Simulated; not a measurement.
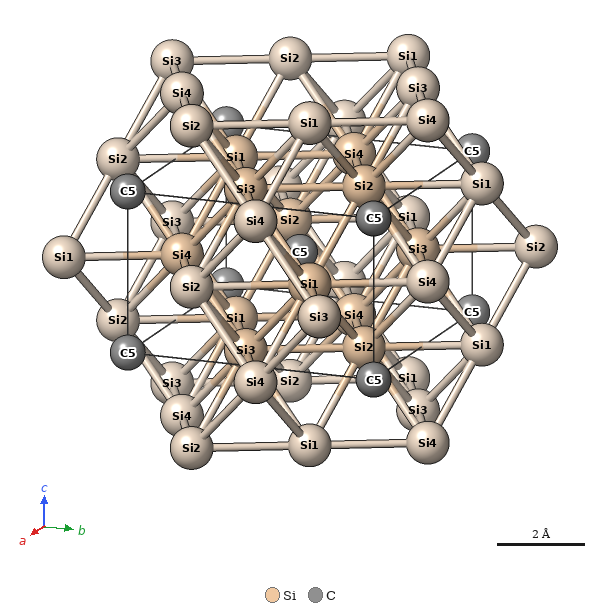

Fig. 1: The input geometry (ball-and-stick view of the cell 2 times as large as that of the calculation, set on its symmetry axes, seen slightly off an axis; neighbours outside the cell are drawn fainter; atoms are numbered from 1 in the order of the input).

Si4C: single-point calculation

- system: Si4C (I4/m, 5 atoms in the cell)
- method: DFT PBE, scalar-relativistic, plane waves, PAW, spin-polarised

The structure was made by a generator, so it may or may not be a known phase. Figures and captions count atoms from 1; the log counts them from 0 in places.

Input file
```yaml
crystal:
  lattice:
    - [-3.07557146, 3.07557146, 1.94516219]
    - [3.07557146, -3.07557146, 1.94516219]
    - [3.07557146, 3.07557146, -1.94516219]
  atoms:
    - { symbol: Si, position: [0.8, 0.4, 0.2] }
    - { symbol: Si, position: [0.2, 0.6, 0.8] }
    - { symbol: Si, position: [0.6, 0.8, 0.4] }
    - { symbol: Si, position: [0.4, 0.2, 0.6] }
    - { symbol: C, position: [0.0, 0.0, 0.0], spin: 1.0 }
basis:
  ecutwfc: 420
kpoints:
  mp_grid: { grid: [6, 6, 6] }
hamiltonian:
  xc: pbe
scf:
  occupations: { method: gaussian, width: 0.1 }
  lower_state_search: "off"
output:
  forces: true
  stress: true
  eigenvalues: true
  populations: true
magnetization:
  spin_polarized: true
```

Launch command:
```bash
dft run input.yaml --threads 1 --pin off --max-ram 2560MiB --backend cpu --events-out ev --progress --plain --runs-dir out
```

What the program printed
```
Engine: dft, x86_64-unknown-linux-gnu
Pseudopotentials: kind: paw
Pseudopotential: Si, paw, valence charge 4, recommended cutoff 420 eV (normal), Si.paw
Pseudopotential: C, paw, valence charge 4, recommended cutoff 420 eV (normal), C.paw
Functional definition: PBE
  parameter kappa = 0.804
  parameter beta = 0.06672455060314922
  exchange = pbe_x(kappa = kappa, mu = beta*pi^2/3)
  correlation = pbe_c(beta = beta)
Crystal: 5 atoms, lattice volume = 73.598 Å³
Basis set: ecut = 420 eV, 1415 PW (Γ), exchange–correlation on 64×64×64 points (8 copies of the dense FFT grid, shifted against one another)
Bands: 16, of which v1, the nominal top of the filled ones, is band 10 counted from 1 (9 counted from 0)
Symmetry: 8 space group operations
Space group: I4/m (ITA 87), of the structure as read, at distance tolerance 4.2e-5 Å
Magnetic group: BNS 87.75 (UNI 735), of the structure as read, at distance tolerance 4.2e-5 Å
k-points: 36 of 216
Non-local potential: Si, projectors of the file, l = 0: 2, l = 1: 2, l = 2: 2
Non-local potential: C, projectors of the file, l = 0: 2, l = 1: 2, l = 2: 1
PAW form: soft (Blöchl's): semilocal exchange-correlation on the pseudo side does not see the compensation charge
PAW one-centre angular grid: Si, 110 points (default); XC on 64 Gauss nodes
PAW one-centre angular grid: C, 110 points (default); XC on 64 Gauss nodes
Initial density: superposition of atomic densities (chi_scale 0.1, normalization cell, long waves kept (reshape's long-wave potential 0.03 eV rms))
Starting moments: Σ|m| = 1 μB on 1 of 5 sites
Initial wavefunctions: pseudopotential atomic-orbital guess
Functional: x = pbe(κ = 0.804, μ = 0.2195149727645171), c = pbe(β = 0.06672455060314922)
iter 1 solved again at ethr=1.71e-3 eV; its pass at ethr=3.10e-3 eV (dr2=3.41e-1 eV) is discarded
SCF iter   1: F=—  HF=-2787.418782 eV  |F-HF|=—  |Δ(HF+E_count)|=         —  Δρ=1.48e-2 (↑1.48e-2 ↓1.25e-2)  dr2=3.46e-1  dr2_m=5.42e-2  M=0.572 μB ∫|m|=0.610 μB  β_m=0.30  ethr=1.71e-3  ⟨swp⟩=1.0  Hψ=8504  notcnv=0
preconditioner: auto → Kerker (q_TF=auto, 2.196 Å⁻¹)  [metal: Δε(μ)=0.025 eV  Ē_g=7.821 eV  σ=0.100 eV  W_gap=0.14  n_scr=16 (ndim 8)  ℏωp=19.4 eV  f_vac=0.000  D(μ)=3.41/eV (n_scr^D=36)]
spin=Collinear: Kerker preconditioning applied to the charge; magnetization (m = ρ↑ − ρ↓) channel mixes plain (no charge-response kernel on spin).
SCF iter   2: F=—  HF=-2787.412268 eV  |F-HF|=—  |Δ(HF+E_count)|=   6.51e-3  Δρ=1.18e-2 (↑1.18e-2 ↓1.06e-2)  dr2=2.01e-1  dr2_m=4.20e-2  M=0.488 μB ∫|m|=0.538 μB  β_m=0.30  ethr=1.71e-3  ⟨swp⟩=1.0  Hψ=1152  notcnv=0
SCF iter   3: F=—  HF=-2787.382389 eV  |F-HF|=—  |Δ(HF+E_count)|=   2.99e-2  Δρ=7.48e-3 (↑6.33e-3 ↓7.48e-3)  dr2=5.12e-3  dr2_m=3.15e-2  M=0.412 μB ∫|m|=0.475 μB  β_m=0.30  ethr=1.01e-3  ⟨swp⟩=2.9  Hψ=2237  notcnv=0
SCF iter   4: F=—  HF=-2787.398485 eV  |F-HF|=—  |Δ(HF+E_count)|=   1.61e-2  Δρ=6.38e-3 (↑6.38e-3 ↓6.11e-3)  dr2=5.90e-4  dr2_m=2.62e-2  M=0.345 μB ∫|m|=0.415 μB  β_m=0.30  ethr=2.56e-5  ⟨swp⟩=1.7  Hψ=1533  notcnv=0
SCF iter   5: F=—  HF=-2787.411800 eV  |F-HF|=—  |Δ(HF+E_count)|=   1.33e-2  Δρ=5.62e-3 (↑5.62e-3 ↓5.51e-3)  dr2=3.08e-4  dr2_m=2.08e-2  M=0.290 μB ∫|m|=0.366 μB  β_m=0.30  ethr=2.95e-6  ⟨swp⟩=2.1  Hψ=1843  notcnv=0
SCF iter   6: F=—  HF=-2787.422061 eV  |F-HF|=—  |Δ(HF+E_count)|=   1.03e-2  Δρ=4.93e-3 (↑4.93e-3 ↓4.90e-3)  dr2=2.11e-5  dr2_m=1.63e-2  M=0.245 μB ∫|m|=0.323 μB  β_m=0.30  ethr=1.54e-6  ⟨swp⟩=2.0  Hψ=1871  notcnv=0
SCF iter   7: F=—  HF=-2787.429982 eV  |F-HF|=—  |Δ(HF+E_count)|=   7.92e-3  Δρ=4.35e-3 (↑4.35e-3 ↓4.31e-3)  dr2=2.10e-5  dr2_m=1.26e-2  M=0.209 μB ∫|m|=0.286 μB  β_m=0.30  ethr=1.06e-7  ⟨swp⟩=3.4  Hψ=2374  notcnv=0
SCF iter   8: F=—  HF=-2787.435997 eV  |F-HF|=—  |Δ(HF+E_count)|=   6.02e-3  Δρ=3.80e-3 (↑3.79e-3 ↓3.80e-3)  dr2=2.25e-6  dr2_m=9.71e-3  M=0.180 μB ∫|m|=0.254 μB  β_m=0.30  ethr=1.05e-7  ⟨swp⟩=3.1  Hψ=2269  notcnv=0
SCF iter   9: F=—  HF=-2787.440551 eV  |F-HF|=—  |Δ(HF+E_count)|=   4.55e-3  Δρ=3.35e-3 (↑3.35e-3 ↓3.30e-3)  dr2=6.66e-6  dr2_m=7.46e-3  M=0.155 μB ∫|m|=0.225 μB  β_m=0.30  ethr=1.13e-8  ⟨swp⟩=3.2  Hψ=2586  notcnv=0
SCF iter  10: F=—  HF=-2787.444006 eV  |F-HF|=—  |Δ(HF+E_count)|=   3.46e-3  Δρ=2.93e-3 (↑2.93e-3 ↓2.89e-3)  dr2=5.60e-6  dr2_m=5.71e-3  M=0.134 μB ∫|m|=0.199 μB  β_m=0.30  ethr=1.13e-8  ⟨swp⟩=3.1  Hψ=2564  notcnv=0
Mixer restart at iter 10: flushing history
spin-set hold released at iteration 10 (site moments contracting): the magnetisation degrees of freedom join the quasi-Newton model from the next iteration; the mixer history was flushed
SCF iter  11: F=—  HF=-2787.446631 eV  |F-HF|=—  |Δ(HF+E_count)|=   2.63e-3  Δρ=2.57e-3 (↑2.57e-3 ↓2.53e-3)  dr2=6.61e-6  dr2_m=4.38e-3  M=0.116 μB ∫|m|=0.176 μB  β_m=0.31  ethr=1.13e-8  ⟨swp⟩=3.1  Hψ=2541  notcnv=0  defer=1
SCF iter  12: F=—  HF=-2787.452785 eV  |F-HF|=—  |Δ(HF+E_count)|=   6.15e-3  Δρ=1.35e-3 (↑1.35e-3 ↓1.35e-3)  dr2=1.96e-6  dr2_m=1.23e-3  M=0.061 μB ∫|m|=0.098 μB  β_m=0.72  ethr=1.13e-8  ⟨swp⟩=4.3  Hψ=3087  notcnv=0  defer=2
SCF iter  13: F=—  HF=-2787.455222 eV  |F-HF|=—  |Δ(HF+E_count)|=   2.44e-3  Δρ=1.23e-4 (↑8.79e-5 ↓1.23e-4)  dr2=1.41e-6  dr2_m=7.21e-6  M=0.000 μB ∫|m|=0.006 μB  β_m=0.86  ethr=9.81e-9  ⟨swp⟩=4.5  Hψ=3310  notcnv=0  defer=4
SCF iter  14: F=—  HF=-2787.455242 eV  |F-HF|=—  |Δ(HF+E_count)|=   1.98e-5  Δρ=2.54e-5 (↑2.54e-5 ↓1.88e-5)  dr2=2.75e-8  dr2_m=3.19e-7  M=0.000 μB ∫|m|=0.001 μB  β_m=0.93  ethr=5.00e-10  ⟨swp⟩=5.1  Hψ=7345  notcnv=0
iter 15 did not close the SCF: its close was put off for a magnetic moment that had not settled (scf_convergence_deferred on its scf_iter line)
SCF iter  15: F=-2787.455243 eV  HF=-2787.455243 eV  |F-HF|=2.71e-8  |Δ(HF+E_count)|=   9.36e-7  Δρ=7.91e-6 (↑7.91e-6 ↓4.57e-6)  dr2=1.65e-8  dr2_m=2.44e-8  M=0.000 μB ∫|m|=0.000 μB  β_m=0.97  ethr=1.38e-10  ⟨swp⟩=5.0  Hψ=5189  notcnv=0
iter 16 did not close the SCF: its close was put off for a magnetic moment that had not settled (scf_convergence_deferred on its scf_iter line)
SCF iter  16: F=-2787.455243 eV  HF=-2787.455243 eV  |F-HF|=5.28e-8  |Δ(HF+E_count)|=   7.42e-8  Δρ=3.67e-6 (↑3.67e-6 ↓3.56e-6)  dr2=6.29e-8  dr2_m=1.07e-9  M=0.000 μB ∫|m|=0.000 μB  β_m=0.75  ethr=8.25e-11  ⟨swp⟩=2.0  Hψ=3787  notcnv=0
iter 17 did not close the SCF: its close was put off for a magnetic moment that had not settled (scf_convergence_deferred on its scf_iter line)
SCF iter  17: F=-2787.455243 eV  HF=-2787.455243 eV  |F-HF|=1.12e-9  |Δ(HF+E_count)|=   7.94e-9  Δρ=1.14e-6 (↑7.66e-7 ↓1.14e-6)  dr2=1.16e-10  dr2_m=5.50e-10  M=-0.000 μB ∫|m|=0.000 μB  β_m=0.87  ethr=8.25e-11  ⟨swp⟩=1.7  Hψ=3312  notcnv=0
SCF iter  18: F=-2787.455243 eV  HF=-2787.455243 eV  |F-HF|=1.36e-11  |Δ(HF+E_count)|=   1.82e-9  Δρ=1.02e-7 (↑1.02e-7 ↓9.65e-8)  dr2=1.57e-12  dr2_m=6.22e-12  M=-0.000 μB ∫|m|=0.000 μB  ethr=1.00e-12  ⟨swp⟩=1.0  Hψ=3364  notcnv=0
WARN: the starting moments were not kept: the SCF closed with an absolute magnetisation of 5.9e-6 μB, where they sum to 1 μB in size (1 site). That is at most 0.1 of that sum. Measured as dr2_m measures the in/out step, that magnetisation stands 2.7e-12 eV from none, at or under the dr2_threshold of 1.0e-7 eV: it is no larger than a step whose dr2_m would equal this threshold. The system may hold no moment; this SCF shows only that its start led to no more than that. To try another start: raise the starting moments (crystal.atoms[].spin, magnetization.per_species, magnetization.initial_magnetization, or on a non-collinear deck that types none of these the spinor_matrix: blocks that start its atoms; where the total moment is fixed, keep their sum and leave initial_magnetization as it is; typed ones take the place of any that the run laid by itself, positive ones on a crystal's lanthanoids without a Hubbard term where scf.initial_density.shell_occupations: [] is typed) or, if the notice of its spin-set hold's release reads "site moments contracting" or "site moments show no strong build", lengthen the hold (scf.mixing.spin_hold: { on: { confirm: 4 } }). Each may lead to a state that holds a moment. A second SCF, from the converged charge density, with the starting moments and any scf.initial_density.shell_occupations laid on it anew, would have followed, and was not run: the deck does not ask for one (magnetization.retry_lost_moments is false, the default). To let it run, set magnetization.retry_lost_moments: true and run the deck again, where that key's refused combinations let it; where memory then withholds it, that run's warning says so.
SCF 1 converged in 18 iterations: F = -2787.455243 eV  dr2 = 1.57e-12
  greatest PAW one-centre occupation: 0.737 electrons in one spin orbital (limit 2), on the C atom at site 4 (counted from 0), in its partial waves of l = 0
```

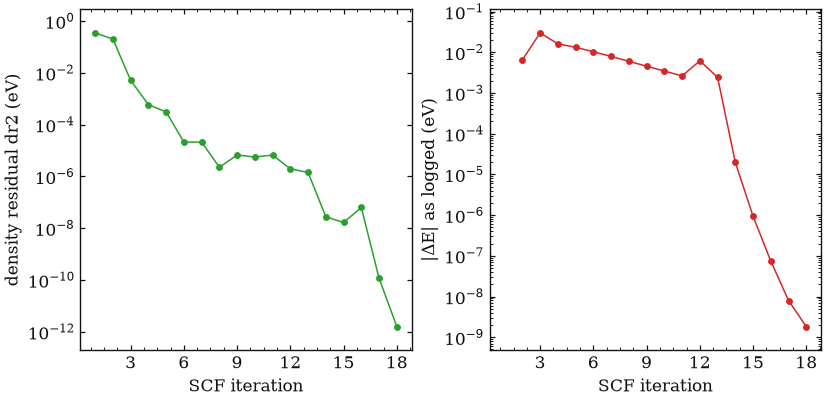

Fig. 2: Convergence of the self-consistent field: density residual dr2 and size of the energy change against the SCF iteration. The residual falls unevenly and jumps up by a factor of two or more 2 times on the way down.

```
SCF converged after 18 iterations
Magnetization: -0.0000 μB (10.0000 up, 10.0000 down)
Absolute magnetization: 0.0000 μB (∫|ρ↑−ρ↓|, with the PAW one-centre terms)
Spin contamination: 0.0000 ħ² per cell (⟨S²⟩ above its minimum at these occupations)
Per-site moments (μB) at R_I (Å): [(-4.7201980689769655e-8, 1.1347358309460154), (-4.7201980707462916e-8, 1.1347358309460154), (-4.720198072411804e-8, 1.1347358309460154), (-4.7201980704467715e-8, 1.1347358309460154), (-1.0251393104074015e-6, 1.1347358309460154)]
Free energy (F): -2787.455243 eV
Harris-Foulkes:  -2787.455243 eV  (|F-HF|=1.36e-11)
Internal energy: -2787.443804 eV  (E = F + TS)
E sigma→0 (E₀):  -2787.449524 eV
Entropy (-TS):   -0.011438 eV (-2.288 meV/atom)
Fermi energy:    8.897413 eV
--- Per-component energies (eV) ---
  E_band       = 69.546213
  E_kinetic    = 230.798199
  E_local      = -78.364175  (includes V_loc(G=0)·N_el)
  E_nonlocal   = 128.708242
  E_hartree    = 20.660889
  E_xc         = -265.477624
  E_vxc        = -241.946401  (∫ρ·V_xc dr)
  E_paw        = -2144.953082  (= ΣΔE_a)
  E_vpaw       = -10.971471  (= ΣTr[D̂ρ^β])
  E_aug_tail   = 0.000033  (compensation charges beyond the density's cutoff)
  E_ewald      = -678.816285
  E_smearing   = -0.011438  (= −TS)
  E_closure    = 0.000000  (closes the sum)
  Σ components = -2787.455243   (vs F -2787.455243, Δ=0.00e0)
--- Forces (eV/Å), atoms counted from 1 ---
  atom   1  Si    -0.10881852    -0.46484014     0.00000000
  atom   2  Si     0.10881852     0.46484014     0.00000000
  atom   3  Si    -0.46484014     0.10881852     0.00000000
  atom   4  Si     0.46484014    -0.10881852     0.00000000
  atom   5  C     -0.00000000    -0.00000000     0.00000000
  max |Σ_I F_I| component: 5.55e-17 eV/Å
--- Stress (GPa, compression-positive) ---
      -11.415844       0.000000       0.000000
       -0.000000     -11.415844       0.000000
        0.000000       0.000000     -10.549735
  P = ⅓ Tr σ = -11.1271 GPa (-111.271 kbar)
--- Band table (eV; the first three rows and the last of 72) ---
  k-point 0 ↑: bands = ["-4.8960", "0.8386", "2.7556", "2.7981", "2.7981", "6.2721", "7.2013", "7.4410", "8.0456", "8.0456", "8.0746", "8.0746", "8.0897", "9.5441", "9.5441", "10.7262"]
  k-point 1 ↑: bands = ["-4.6911", "-0.0826", "1.9592", "2.9963", "4.6372", "6.0082", "6.6333", "6.7118", "7.2142", "7.5705", "8.4146", "8.9086", "9.0001", "9.1647", "9.8145", "12.2055"]
  k-point 2 ↑: bands = ["-4.0796", "-1.6964", "2.2116", "3.5820", "4.5892", "5.8911", "6.1108", "6.1318", "6.7329", "6.8316", "8.5101", "10.1952", "10.4111", "10.9022", "11.1362", "13.2369"]
  k-point 35 ↓: bands = ["-1.7673", "-1.3685", "-0.9105", "-0.9105", "4.0961", "4.1938", "9.4385", "9.4957", "9.8120", "9.8120", "11.2999", "11.7823", "11.7823", "11.8140", "12.3272", "12.3272"]
--- Löwdin populations: 5 sites ---
  site symbol       q [e]    m [muB]
     0     Si      3.7695    -0.0000
     1     Si      3.7695    -0.0000
     2     Si      3.7695    -0.0000
     3     Si      3.7695    -0.0000
     4      C      4.5358    -0.0000
  spilling = 0.019311 (of n_electrons = 20.000000)
```

File populations.tsv
```
# site	symbol	l	j	q_up	q_dn
# orbitals = lowdin
# n_electrons = 20.000000
# spilling = 0.019311
0	Si	0_3S	-	0.744808	0.744808
0	Si	1_3P	-	1.139935	1.139935
1	Si	0_3S	-	0.744808	0.744808
1	Si	1_3P	-	1.139935	1.139935
2	Si	0_3S	-	0.744808	0.744808
2	Si	1_3P	-	1.139935	1.139935
3	Si	0_3S	-	0.744808	0.744808
3	Si	1_3P	-	1.139935	1.139935
4	C	0_2S	-	0.898823	0.898823
4	C	1_2P	-	1.369097	1.369098
```

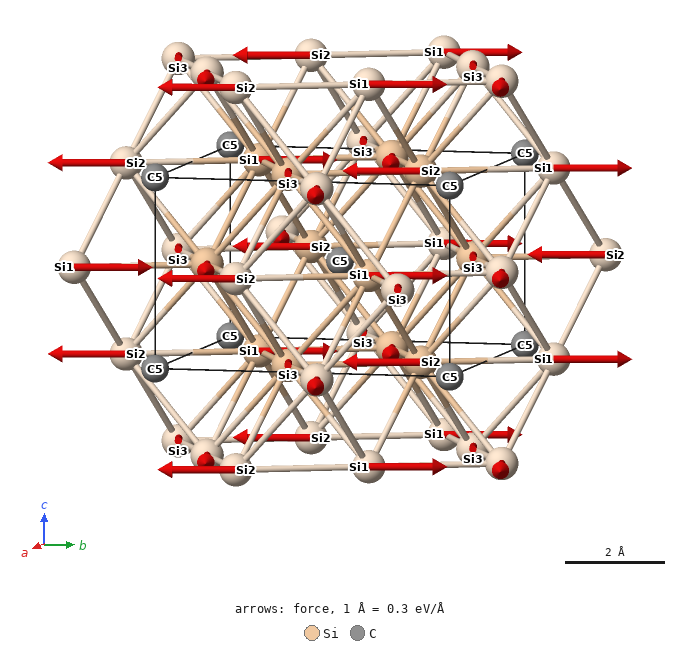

Fig. 3: Forces on the atoms as red arrows (ball-and-stick view of the cell 2 times as large as that of the calculation, set on its symmetry axes, seen slightly off an axis; neighbours outside the cell are drawn fainter; atoms are numbered from 1 in the order of the input). The largest act on all 4 Si atoms (0.48 eV/Å). The geometry is not a stationary point of this energy.

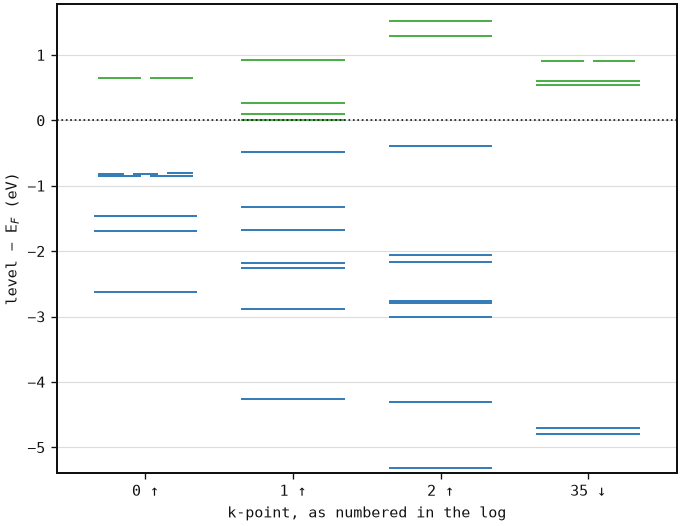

Fig. 4: Kohn–Sham levels near the Fermi level (dotted) at the few k-points that the log prints; levels within 0.02 eV of each other stand side by side. The system is metallic on the full mesh.

Summary

| quantity | value |
| --- | --- |
| outcome | converged |
| space group (tolerance 0.01 Å) | I4/m (87) |
| electrons treated | 20 |
| free energy | −2787.4552 eV |
| Fermi energy | 8.897 eV |
| gap on the k-point mesh | none (metallic) |
| net moment of the cell | 0.00 μB |
| integrated absolute moment | 0.00 μB |
| pressure | −11.13 GPa |
| largest force (length of the vector) | 0.477 eV/Å |
| hardware | 1 thread of Intel Xeon (Sapphire Rapids), 64 GiB of memory available, shared host |
| wall time | 7.4 s |
| peak memory | 0.42 GiB |

Remarks

Warnings of the run: some starting moments were not kept. The cell is under a tension of 11.1 GPa at this level, so it is not at its equilibrium volume.
